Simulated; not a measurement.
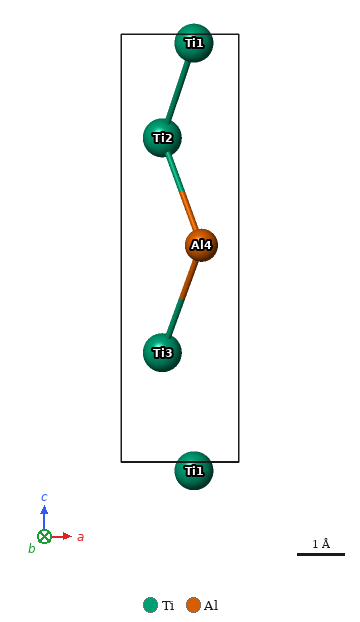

Figure 1. The input geometry (ball-and-stick view of the cell of the calculation, along the b axis; atoms are numbered from 1 in the order of the input). An atom can appear more than once, as a periodic image.

## Ti3Al: geometry relaxation (part 1 of 2)

System: Ti3Al (P1, 4 atoms in the cell).
Method: DFT PBEsol, scalar-relativistic, plane waves, PAW, no spin polarisation.

The structure derives from a Materials Project entry. It belongs to a series of runs on one base structure; here: atom 1 moved 0.30 A; relaxed back. Figures and captions count atoms from 1; the log counts them from 0 in places.

Input file
```yaml
crystal:
  lattice:
    - [2.8957824531, 0.0, 0.0]
    - [-1.4478912265, 2.5078211682, 0.0]
    - [0.0, 0.0, 9.1393541766]
  atoms:
    - { symbol: Ti, position: [0.6188365236, 0.3215668555, -0.0204698914] }
    - { symbol: Ti, position: [0.3492767143, 0.6705888259, 0.757999441] }
    - { symbol: Ti, position: [0.3492767143, 0.6705888259, 0.2556471532] }
    - { symbol: Al, position: [0.6826100477, 0.3372554926, 0.5068232971] }
basis:
  ecutwfc: 420
kpoints:
  mp_grid: { grid: [12, 12, 4] }
hamiltonian:
  xc: pbesol
scf:
  occupations: { method: gaussian, width: 0.15 }
output:
  forces: true
  stress: true
  eigenvalues: true
relax:
  adjacent_minimum: "off"
  f_tol: 0.01
  max_steps: 80
  cell: { stress_tol: 0.1 }
```

Run on 2 threads of Intel Xeon @ 2.50GHz (Skylake/Cascade Lake), 32 GiB of memory available, shared host.

Launch command:
```bash
dft run input.yaml --threads 2 --pin off --max-ram 5120MiB --backend cpu --events-out ev --progress --plain --runs-dir out
```

Log
```
Engine: dft, x86_64-unknown-linux-gnu
Pseudopotentials: kind: paw
Pseudopotential: Ti, paw, valence charge 12, recommended cutoff 420 eV (normal), Ti.paw
Pseudopotential: Al, paw, valence charge 3, recommended cutoff 420 eV (normal), Al.paw
Functional definition: PBEsol
  exchange = pbesol_x
  correlation = pbesol_c
Crystal: 4 atoms, lattice volume = 66.371 Å³
Basis set: ecut = 420 eV, 1267 PW (Γ), exchange–correlation on 40×40×128 points (8 copies of the dense FFT grid, shifted against one another)
Bands: 24, of which v1, the nominal top of the filled ones, is band 20 counted from 1 (19 counted from 0)
Symmetry: 1 space group operations
Space group: P1 (ITA 1), of the structure as read, at distance tolerance 4.0e-5 Å
k-points: 292 of 576 (time reversal used)
Non-local potential: Ti, projectors of the file, l = 0: 3, l = 1: 2, l = 2: 3, l = 3: 1
Non-local potential: Al, projectors of the file, l = 0: 2, l = 1: 2, l = 2: 1
PAW form: soft (Blöchl's): semilocal exchange-correlation on the pseudo side does not see the compensation charge
PAW frozen core: Ti, regenerated for the run's functional, and the local potential with it (the file was generated under x = pbe(κ = 0.804, μ = 0.2195149727645171), c = pbe(β = 0.06672455060314922))
PAW frozen core: Al, regenerated for the run's functional, and the local potential with it (the file was generated under x = pbe(κ = 0.804, μ = 0.2195149727645171), c = pbe(β = 0.06672455060314922))
PAW one-centre angular grid: Ti, 590 points (default); XC on 64 Gauss nodes
PAW one-centre angular grid: Al, 110 points (default); XC on 64 Gauss nodes
Initial density: superposition of atomic densities (neutral atoms: chi_scale 0, normalization atom), corrected by the library's trained network
Initial wavefunctions: pseudopotential atomic-orbital guess
Functional: x = pbesol(κ = 0.804, μ = 0.12345679012345678), c = pbesol(β = 0.046)
SCF iter   1: F=—  HF=-7946.571302 eV  |F-HF|=—  |Δ(HF+E_count)|=         —  Δρ=1.05e-2  dr2=1.75e-1  ethr=1.77e-3  ⟨swp⟩=5.0  Hψ=29347  notcnv=0
preconditioner: auto → none  [metal: Δε(μ)=0.002 eV  Ē_g=3.038 eV  σ=0.150 eV  W_gap=0.01  n_scr=6 (ndim 8)  ℏωp=17.7 eV  f_vac=0.000  D(μ)=3.84/eV (n_scr^D=38)  sad-step TF]
SCF iter   2: F=—  HF=-7946.560697 eV  |F-HF|=—  |Δ(HF+E_count)|=   1.06e-2  Δρ=7.84e-3  dr2=1.47e-1  ethr=4.49e-4  ⟨swp⟩=1.1  Hψ=9382  notcnv=0
SCF iter   3: F=—  HF=-7946.559833 eV  |F-HF|=—  |Δ(HF+E_count)|=   8.64e-4  Δρ=4.08e-3  dr2=1.45e-1  ethr=3.76e-4  ⟨swp⟩=2.0  Hψ=8939  notcnv=0
SCF iter   4: F=—  HF=-7946.553357 eV  |F-HF|=—  |Δ(HF+E_count)|=   6.48e-3  Δρ=2.02e-3  dr2=3.26e-2  ethr=3.71e-4  ⟨swp⟩=1.7  Hψ=8636  notcnv=0
SCF iter   5: F=—  HF=-7946.551576 eV  |F-HF|=—  |Δ(HF+E_count)|=   1.78e-3  Δρ=6.47e-4  dr2=1.68e-3  ethr=8.36e-5  ⟨swp⟩=1.0  Hψ=8610  notcnv=0  defer=3
SCF iter   6: F=—  HF=-7946.551495 eV  |F-HF|=—  |Δ(HF+E_count)|=   8.15e-5  Δρ=1.71e-4  dr2=4.74e-5  ethr=4.31e-6  ⟨swp⟩=1.0  Hψ=7011  notcnv=0  defer=4
SCF iter   7: F=—  HF=-7946.551535 eV  |F-HF|=—  |Δ(HF+E_count)|=   3.97e-5  Δρ=5.50e-5  dr2=8.18e-6  ethr=1.22e-7  ⟨swp⟩=2.0  Hψ=8554  notcnv=0  defer=15
SCF iter   8: F=—  HF=-7946.551534 eV  |F-HF|=—  |Δ(HF+E_count)|=   3.81e-7  Δρ=1.74e-5  dr2=1.66e-7  ethr=2.10e-8  ⟨swp⟩=1.0  Hψ=7006  notcnv=0  defer=15
SCF iter   9: F=—  HF=-7946.551534 eV  |F-HF|=—  |Δ(HF+E_count)|=  9.93e-10  Δρ=7.27e-6  dr2=1.03e-7  ethr=2.56e-10  ⟨swp⟩=4.3  Hψ=22037  notcnv=0
SCF iter  10: F=-7946.551534 eV  HF=-7946.551534 eV  |F-HF|=2.13e-8  |Δ(HF+E_count)|=   2.70e-9  Δρ=2.92e-6  dr2=2.34e-8  ethr=2.56e-10  ⟨swp⟩=3.0  Hψ=19160  notcnv=0
SCF 1 converged in 10 iterations: F = -7946.551534 eV  dr2 = 2.34e-8
  greatest PAW one-centre occupation: 0.999 electrons in one spin orbital (limit 2), on the Ti atom at site 0 (counted from 0), in its partial waves of l = 0
relax step   1: F+E_penalty+E_count = -7946.55153425 eV  Δ(F+E_penalty+E_count) = +0.000e0 eV  max|allowed force component| = 1.737e0 eV/Å  Δτ_max = 0.0000 Å  P = +1.355 GPa  Ω = 66.371 Å³  (10 SCF iters, dr2 threshold 1.00e-7 eV, accepted)
Crystal: 4 atoms, lattice volume = 64.819 Å³
Basis set: ecut = 420 eV, 1265 PW (Γ), exchange–correlation on 40×40×128 points (8 copies of the dense FFT grid, shifted against one another)
Initial density: handed on by an earlier stage of this run
Initial wavefunctions: those handed on with the density
SCF iter   1: F=—  HF=-7947.090896 eV  |F-HF|=—  |Δ(HF+E_count)|=         —  Δρ=3.84e-2  dr2=7.98e0  ethr=3.10e-3  ⟨swp⟩=8.8  Hψ=36620  notcnv=0
preconditioner: auto → none  [metal: Δε(μ)=0.002 eV  Ē_g=3.036 eV  σ=0.150 eV  W_gap=0.01  n_scr=6 (ndim 8)  ℏωp=17.9 eV  f_vac=0.000  D(μ)=4.09/eV (n_scr^D=50)]
SCF iter   2: F=—  HF=-7946.908503 eV  |F-HF|=—  |Δ(HF+E_count)|=   1.82e-1  Δρ=1.71e-2  dr2=1.57e0  ethr=3.10e-3  ⟨swp⟩=2.2  Hψ=12529  notcnv=0
SCF iter   3: F=—  HF=-7946.751422 eV  |F-HF|=—  |Δ(HF+E_count)|=   1.57e-1  Δρ=1.04e-2  dr2=4.04e-1  ethr=3.10e-3  ⟨swp⟩=2.1  Hψ=10174  notcnv=0
SCF iter   4: F=—  HF=-7946.738731 eV  |F-HF|=—  |Δ(HF+E_count)|=   1.27e-2  Δρ=3.23e-3  dr2=3.60e-2  ethr=1.04e-3  ⟨swp⟩=1.0  Hψ=8793  notcnv=0
SCF iter   5: F=—  HF=-7946.736788 eV  |F-HF|=—  |Δ(HF+E_count)|=   1.94e-3  Δρ=1.10e-3  dr2=7.72e-4  ethr=9.24e-5  ⟨swp⟩=1.1  Hψ=7470  notcnv=0
SCF iter   6: F=—  HF=-7946.736753 eV  |F-HF|=—  |Δ(HF+E_count)|=   3.50e-5  Δρ=5.21e-4  dr2=2.64e-4  ethr=1.98e-6  ⟨swp⟩=2.0  Hψ=9006  notcnv=0
SCF iter   7: F=—  HF=-7946.736727 eV  |F-HF|=—  |Δ(HF+E_count)|=   2.64e-5  Δρ=1.52e-4  dr2=2.58e-5  ethr=6.76e-7  ⟨swp⟩=2.0  Hψ=8364  notcnv=0
SCF iter   8: F=—  HF=-7946.736725 eV  |F-HF|=—  |Δ(HF+E_count)|=   1.92e-6  Δρ=5.06e-5  dr2=1.26e-6  ethr=6.62e-8  ⟨swp⟩=2.0  Hψ=8601  notcnv=0
SCF iter   9: F=-7946.736725 eV  HF=-7946.736725 eV  |F-HF|=3.68e-8  |Δ(HF+E_count)|=   6.99e-9  Δρ=1.49e-5  dr2=8.52e-8  ethr=1.03e-9  ⟨swp⟩=5.6  Hψ=28152  notcnv=0
SCF 2 converged in 9 iterations: F = -7946.736725 eV  dr2 = 8.52e-8
relax step   2: F+E_penalty+E_count = -7946.73672497 eV  Δ(F+E_penalty+E_count) = -1.852e-1 eV  max|allowed force component| = 3.781e-1 eV/Å  Δτ_max = 0.1948 Å  P = +2.983 GPa  Ω = 64.819 Å³  energy of the carried Pulay correction = +2.289e-4 eV  (9 SCF iters, dr2 threshold 4.00e-7 eV, accepted)
Crystal: 4 atoms, lattice volume = 66.796 Å³
Basis set: ecut = 420 eV, 1283 PW (Γ), exchange–correlation on 40×40×128 points (8 copies of the dense FFT grid, shifted against one another)
SCF iter   1: F=—  HF=-7946.844945 eV  |F-HF|=—  |Δ(HF+E_count)|=         —  Δρ=1.84e-2  dr2=1.73e0  ethr=3.10e-3  ⟨swp⟩=8.9  Hψ=36035  notcnv=0
preconditioner: auto → none  [metal: Δε(μ)=0.001 eV  Ē_g=3.021 eV  σ=0.150 eV  W_gap=0.01  n_scr=6 (ndim 8)  ℏωp=17.6 eV  f_vac=0.000  D(μ)=4.05/eV (n_scr^D=50)]
SCF iter   2: F=—  HF=-7946.885864 eV  |F-HF|=—  |Δ(HF+E_count)|=   4.09e-2  Δρ=1.27e-2  dr2=1.81e0  ethr=3.10e-3  ⟨swp⟩=2.1  Hψ=11619  notcnv=0  defer=18
SCF iter   3: F=—  HF=-7946.771119 eV  |F-HF|=—  |Δ(HF+E_count)|=   1.15e-1  Δρ=5.26e-3  dr2=1.11e-1  ethr=3.10e-3  ⟨swp⟩=2.0  Hψ=9991  notcnv=0
SCF iter   4: F=—  HF=-7946.759524 eV  |F-HF|=—  |Δ(HF+E_count)|=   1.16e-2  Δρ=1.60e-3  dr2=6.40e-3  ethr=2.86e-4  ⟨swp⟩=2.0  Hψ=10225  notcnv=0
SCF iter   5: F=—  HF=-7946.759139 eV  |F-HF|=—  |Δ(HF+E_count)|=   3.85e-4  Δρ=7.14e-4  dr2=9.46e-4  ethr=1.64e-5  ⟨swp⟩=1.3  Hψ=7260  notcnv=0
SCF iter   6: F=—  HF=-7946.759097 eV  |F-HF|=—  |Δ(HF+E_count)|=   4.18e-5  Δρ=2.85e-4  dr2=1.62e-4  ethr=2.42e-6  ⟨swp⟩=2.0  Hψ=7929  notcnv=0
SCF iter   7: F=—  HF=-7946.759043 eV  |F-HF|=—  |Δ(HF+E_count)|=   5.45e-5  Δρ=1.00e-4  dr2=9.34e-6  ethr=4.16e-7  ⟨swp⟩=1.0  Hψ=7014  notcnv=0
SCF iter   8: F=—  HF=-7946.759042 eV  |F-HF|=—  |Δ(HF+E_count)|=   5.60e-7  Δρ=2.73e-5  dr2=9.01e-7  ethr=2.39e-8  ⟨swp⟩=2.0  Hψ=9140  notcnv=0
SCF iter   9: F=-7946.759042 eV  HF=-7946.759042 eV  |F-HF|=1.02e-7  |Δ(HF+E_count)|=   7.48e-8  Δρ=9.51e-6  dr2=1.19e-7  ethr=1.03e-9  ⟨swp⟩=4.8  Hψ=25008  notcnv=0
SCF 3 converged in 9 iterations: F = -7946.759042 eV  dr2 = 1.19e-7
relax step   3: F+E_penalty+E_count = -7946.75904211 eV  Δ(F+E_penalty+E_count) = -2.232e-2 eV  max|allowed force component| = 2.306e-1 eV/Å  Δτ_max = 0.0882 Å  P = -0.900 GPa  Ω = 66.796 Å³  energy of the carried Pulay correction = -6.173e-5 eV  (9 SCF iters, dr2 threshold 4.00e-7 eV, accepted)
Crystal: 4 atoms, lattice volume = 67.148 Å³
Basis set: ecut = 420 eV, 1287 PW (Γ), exchange–correlation on 40×40×128 points (8 copies of the dense FFT grid, shifted against one another)
iter 1 solved again at ethr=1.25e-3 eV; its pass at ethr=3.10e-3 eV (dr2=4.87e-1 eV) is discarded
SCF iter   1: F=—  HF=-7946.786410 eV  |F-HF|=—  |Δ(HF+E_count)|=         —  Δρ=1.04e-2  dr2=4.89e-1  ethr=1.25e-3  ⟨swp⟩=1.0  Hψ=44557  notcnv=0
preconditioner: auto → none  [metal: Δε(μ)=0.002 eV  Ē_g=2.922 eV  σ=0.150 eV  W_gap=0.01  n_scr=8 (ndim 8)  ℏωp=17.6 eV  f_vac=0.000  D(μ)=3.88/eV (n_scr^D=42)]
SCF iter   2: F=—  HF=-7946.786179 eV  |F-HF|=—  |Δ(HF+E_count)|=   2.30e-4  Δρ=5.46e-3  dr2=2.67e-1  ethr=1.25e-3  ⟨swp⟩=2.0  Hψ=10007  notcnv=0
SCF iter   3: F=—  HF=-7946.762226 eV  |F-HF|=—  |Δ(HF+E_count)|=   2.40e-2  Δρ=2.52e-3  dr2=4.66e-3  ethr=6.83e-4  ⟨swp⟩=1.4  Hψ=9523  notcnv=0
SCF iter   4: F=—  HF=-7946.761779 eV  |F-HF|=—  |Δ(HF+E_count)|=   4.47e-4  Δρ=5.79e-4  dr2=5.85e-4  ethr=1.19e-5  ⟨swp⟩=2.2  Hψ=9910  notcnv=0
SCF iter   5: F=—  HF=-7946.761760 eV  |F-HF|=—  |Δ(HF+E_count)|=   1.90e-5  Δρ=1.64e-4  dr2=3.38e-5  ethr=1.50e-6  ⟨swp⟩=1.8  Hψ=7483  notcnv=0
SCF iter   6: F=—  HF=-7946.761708 eV  |F-HF|=—  |Δ(HF+E_count)|=   5.16e-5  Δρ=5.17e-5  dr2=8.41e-6  ethr=8.68e-8  ⟨swp⟩=1.1  Hψ=7044  notcnv=0
SCF iter   7: F=—  HF=-7946.761708 eV  |F-HF|=—  |Δ(HF+E_count)|=   3.68e-7  Δρ=1.90e-5  dr2=1.20e-6  ethr=2.16e-8  ⟨swp⟩=1.8  Hψ=7702  notcnv=0
SCF iter   8: F=-7946.761708 eV  HF=-7946.761708 eV  |F-HF|=7.19e-8  |Δ(HF+E_count)|=   3.85e-8  Δρ=5.99e-6  dr2=8.24e-8  ethr=1.03e-9  ⟨swp⟩=5.4  Hψ=27100  notcnv=0
SCF 4 converged in 8 iterations: F = -7946.761708 eV  dr2 = 8.24e-8
relax step   4: F+E_penalty+E_count = -7946.76170755 eV  Δ(F+E_penalty+E_count) = -2.665e-3 eV  max|allowed force component| = 5.726e-2 eV/Å  Δτ_max = 0.0549 Å  P = -1.331 GPa  Ω = 67.148 Å³  energy of the carried Pulay correction = -1.126e-4 eV  (8 SCF iters, dr2 threshold 4.00e-7 eV, accepted)
Crystal: 4 atoms, lattice volume = 66.326 Å³
iter 1 solved again at ethr=4.37e-5 eV; its pass at ethr=3.10e-3 eV (dr2=1.70e-2 eV) is discarded
SCF iter   1: F=—  HF=-7946.773842 eV  |F-HF|=—  |Δ(HF+E_count)|=         —  Δρ=2.82e-3  dr2=1.61e-2  ethr=4.37e-5  ⟨swp⟩=1.1  Hψ=42718  notcnv=0
preconditioner: auto → none  [metal: Δε(μ)=0.008 eV  Ē_g=2.983 eV  σ=0.150 eV  W_gap=0.03  n_scr=6 (ndim 8)  ℏωp=17.7 eV  f_vac=0.000  D(μ)=3.80/eV (n_scr^D=38)]
SCF iter   2: F=—  HF=-7946.772726 eV  |F-HF|=—  |Δ(HF+E_count)|=   1.12e-3  Δρ=1.13e-3  dr2=6.15e-3  ethr=4.12e-5  ⟨swp⟩=2.0  Hψ=8887  notcnv=0
SCF iter   3: F=—  HF=-7946.772374 eV  |F-HF|=—  |Δ(HF+E_count)|=   3.52e-4  Δρ=7.96e-4  dr2=3.32e-3  ethr=1.58e-5  ⟨swp⟩=2.0  Hψ=8997  notcnv=0
SCF iter   4: F=—  HF=-7946.772197 eV  |F-HF|=—  |Δ(HF+E_count)|=   1.77e-4  Δρ=3.89e-4  dr2=5.51e-4  ethr=8.50e-6  ⟨swp⟩=1.0  Hψ=7008  notcnv=0
SCF iter   5: F=—  HF=-7946.772169 eV  |F-HF|=—  |Δ(HF+E_count)|=   2.80e-5  Δρ=1.10e-4  dr2=3.76e-5  ethr=1.41e-6  ⟨swp⟩=1.0  Hψ=7009  notcnv=0
SCF iter   6: F=—  HF=-7946.772111 eV  |F-HF|=—  |Δ(HF+E_count)|=   5.80e-5  Δρ=3.08e-5  dr2=1.01e-6  ethr=9.63e-8  ⟨swp⟩=1.6  Hψ=7508  notcnv=0
SCF iter   7: F=-7946.772111 eV  HF=-7946.772111 eV  |F-HF|=3.49e-8  |Δ(HF+E_count)|=   5.39e-8  Δρ=1.14e-5  dr2=6.58e-8  ethr=1.03e-9  ⟨swp⟩=5.2  Hψ=27391  notcnv=0
SCF 5 converged in 7 iterations: F = -7946.772111 eV  dr2 = 6.58e-8
relax step   5: F+E_penalty+E_count = -7946.77211057 eV  Δ(F+E_penalty+E_count) = -1.040e-2 eV  max|allowed force component| = 8.128e-3 eV/Å  Δτ_max = 0.0333 Å  P = +0.050 GPa  Ω = 66.326 Å³  energy of the carried Pulay correction = +6.563e-6 eV  (7 SCF iters, dr2 threshold 4.00e-7 eV, accepted)
Crystal: 4 atoms, lattice volume = 66.353 Å³
iter 1 solved again at ethr=4.38e-7 eV; its pass at ethr=3.10e-3 eV (dr2=1.71e-4 eV) is discarded
```

Cost: the PBEsol cell relaxation behind this (4 atoms in its input) took 4.3 min of wall time on 2 threads of Intel Xeon Platinum 8175M (Skylake/Cascade Lake). The machine was shared, and the program was a development build.
